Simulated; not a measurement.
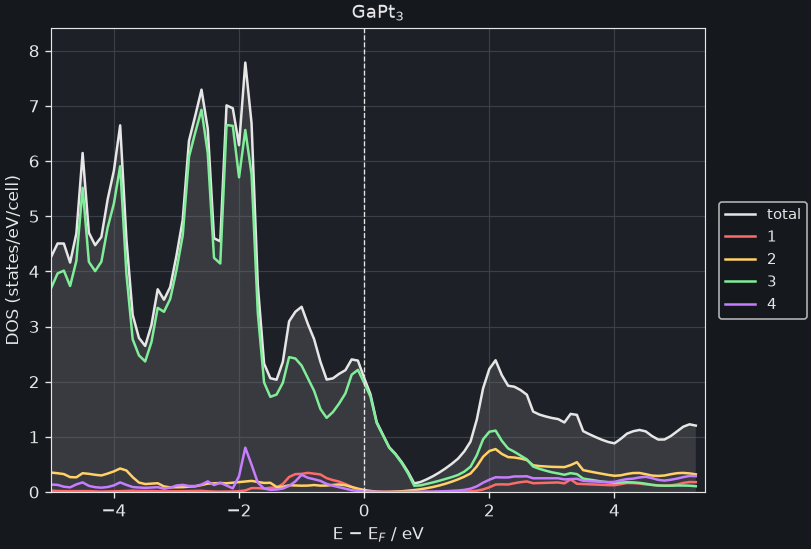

Density of states. Energies are counted from the Fermi level. The partial curves are projected on Löwdin-orthogonalised atomic shells.

The material is GaPt₃, space group Pm-3m, 4 atoms in the cell.

Method: DFT HSE06, scalar-relativistic, plane waves, PAW, no spin polarisation, 6×6×6 k mesh, 420 eV cutoff.

Q: The numbered curves are projections. Which is which? The candidates: Ga 4p, Ga 4s, Pt 5d, Pt 6s.

A: 1 is Ga 4s; 2 is Ga 4p; 3 is Pt 5d; 4 is Pt 6s.

Q: What is the density of states at the Fermi level?

A: It is a metal. The density of states at the Fermi level isn't well fixed here: it changes fast, and within 0.3 eV it runs from 1 to 2.4 per eV and cell.

The cell is at −7 GPa in this functional. Spin-orbit coupling is left out, which matters for Pt.

Cost: the HSE06 single point behind this (4 atoms in its input) needed 5.5 min (wall time) on 2 threads of Intel Xeon 6975P-C (Granite Rapids). The host was shared with other jobs. The program was a development build.
